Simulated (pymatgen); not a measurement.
# NaAlS₂O₈: X-ray and neutron lines compared

NaAlS₂O₈ in the monoclinic space group C2/m, a = 7.944 Å, b = 5.066 Å, c = 7.309 Å and β = 93.0° (computed by DFT). The two patterns below are simulations from the same structure, for X-rays of 0.7293 Å and neutrons of 1 Å (without magnetic scattering). The axis Q = 4π sin θ/λ doesn’t depend on the wavelength, so lines of the same planes stand at the same place.

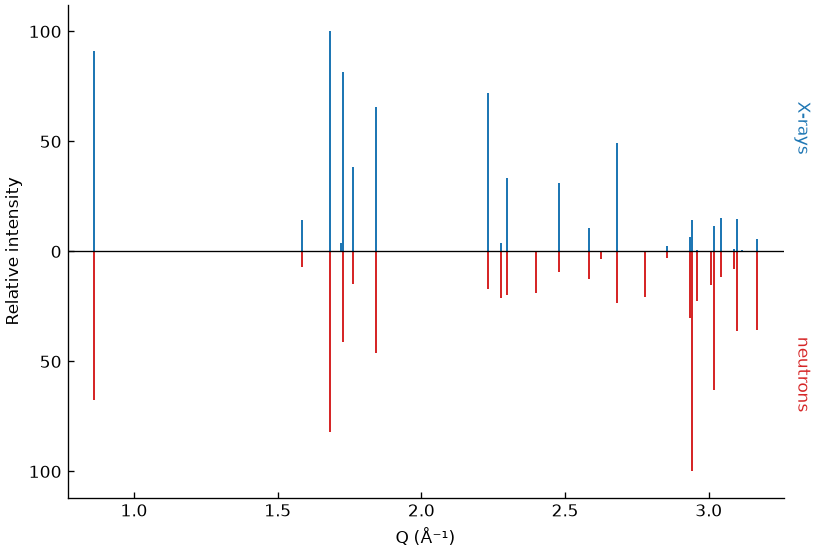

In the range that both cover, (111̄) (d = 3.732 Å) is the strongest line with X-rays and (220) (d = 2.135 Å) with neutrons. (220) goes from 14 % with X-rays to 100 % with neutrons. (112̄) goes from 72 % with X-rays to 17 % with neutrons. X-rays scatter from electrons, so S with 16 of them outweighs O with 8, and the atoms' scattering falls off towards high Q. Neutrons scatter from nuclei, without such a fall-off, and with scattering lengths that have nothing to do with the number of electrons: 2.8 fm for S, 3.4 fm for Al, 3.6 fm for Na and 5.8 fm for O. The X-ray pattern was computed with B factors of 0.9 to 1.1 Å², the neutron pattern with B factors of 1.0 to 1.2 Å². Both patterns are scaled to their strongest line in the range shown, and some weak lines are left out. The structure is taken as given: this run doesn't tell whether it is the form that the compound takes at room conditions.

What the underlying runs cost (pymatgen, NaAlS2O8), all on 1 thread of Arm Neoverse V2, shared host:

| run | wall time |
| --- | --- |
| X-ray powder pattern | 1.3 s |
| neutron powder pattern | 1.3 s |
